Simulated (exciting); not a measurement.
```xyz
8
Lattice="5.6578 0.0000 0.0000 0.0000 5.6578 0.0000 0.0000 0.0000 5.6578" Properties=species:S:1:pos:R:3 pbc="T T T"
Ge    1.4145    1.4145    1.4145
Ge    4.2434    4.2434    1.4145
Ge    4.2434    1.4145    4.2434
Ge    1.4145    4.2434    4.2434
Ge    0.0000    0.0000    0.0000
Ge    2.8289    2.8289    0.0000
Ge    2.8289    0.0000    2.8289
Ge    0.0000    2.8289    2.8289
```

Space group Fd-3m.

All numbers below come from exciting, Kohn-Sham DFT of a periodic cell, LDA-Wigner with TS, all-electron LAPW+lo, shipped species files.

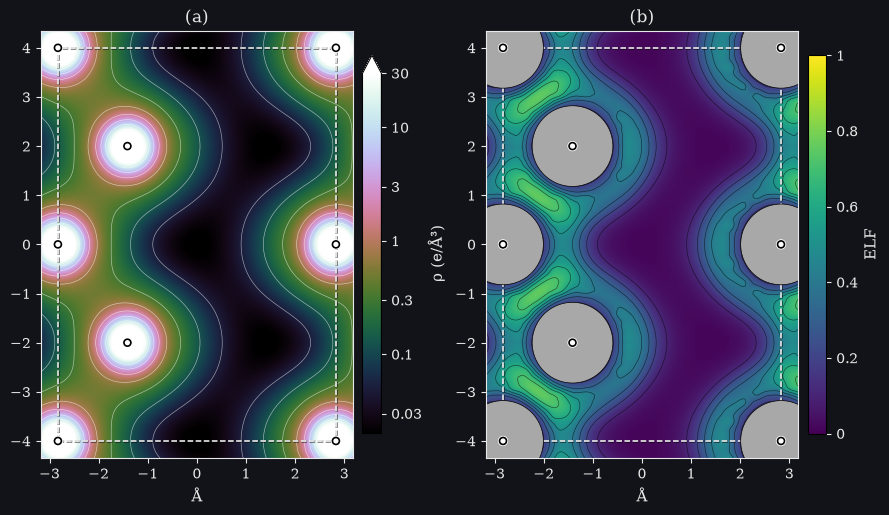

Ge. (a) electron density; (b) electron localisation function on the (101) plane of the conventional cell. Circles mark the nuclei in the plane (Ge). Grey discs cover the atomic cores in the ELF map.

The calculation treats all electrons.

> What does the map show?

Atoms in the plane: Ge.
Ge–Ge (2.45 Å): the density is about 0.5 e/Å³ at the midpoint; the ELF peaks at about 0.75 between the atoms; localised, covalent bonding.
Between the atoms the lowest density in this plane is 0.02 e/Å³.

Timing: the exciting run behind this (2 atoms in its input) needed 3.1 min of wall time on one thread of Arm Neoverse V2. Command: `OMP_NUM_THREADS=1 exciting_smp`. The host was shared with other jobs.
